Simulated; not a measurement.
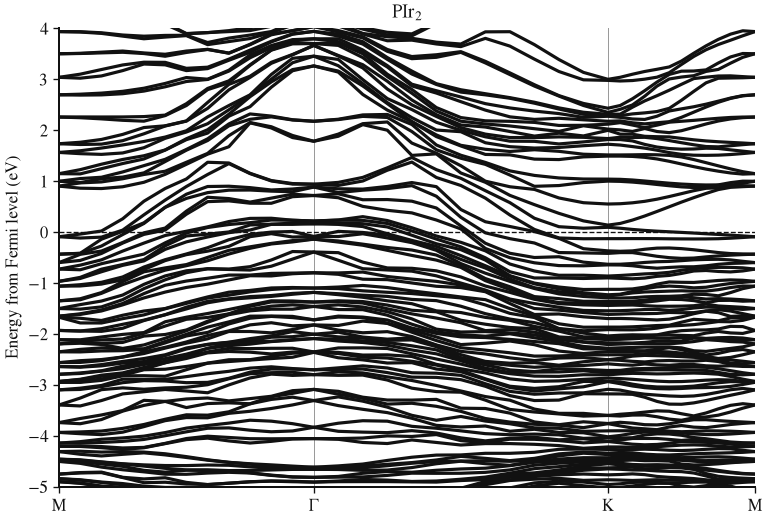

Band structure. Energies are counted from the Fermi level.

System: a (111) slab cut from PIr₂ (Fm-3m), ended by P above and Ir below, 12 atoms in the cell.

```
Ir P
1.0
     3.91220    0.00000    0.00000
    -1.95610    3.38806    0.00000
     0.00000    0.00000   26.97861
Ir P
8 4
Direct
  0.66667 0.33333 0.28782
  0.00000 0.00000 0.32743
  0.33333 0.66667 0.39357
  0.66667 0.33333 0.45588
  0.00000 0.00000 0.51518
  0.33333 0.66667 0.57420
  0.66667 0.33333 0.63270
  0.00000 0.00000 0.69486
  0.66667 0.33333 0.37043
  0.33333 0.66667 0.48526
  0.00000 0.00000 0.60393
  0.66667 0.33333 0.71793
```

Computed with an electronic-structure code: DFT PBEsol, spin-orbit coupling, plane waves, PAW, 9×9×1 k mesh, 420 eV cutoff, Gaussian smearing of 0.1 eV.

> Does this material conduct, going by its bands?

A metal: bands cross the Fermi level along this path.

> Which levels at Γ lie nearest to the Fermi level?

At Γ the nearest levels lie 0.09 eV below and 0.16 eV above the Fermi level.

> On which lines of the path do bands cross the Fermi level?

Bands cross the Fermi level on every line of the path.

Time and hardware: the PBEsol single point with spin-orbit coupling behind this (12 atoms in its input) took 13 min of wall time on 4 threads of Arm Neoverse V2, with a peak memory of 5.8 GiB. The host was shared with other jobs. The program was a development build.
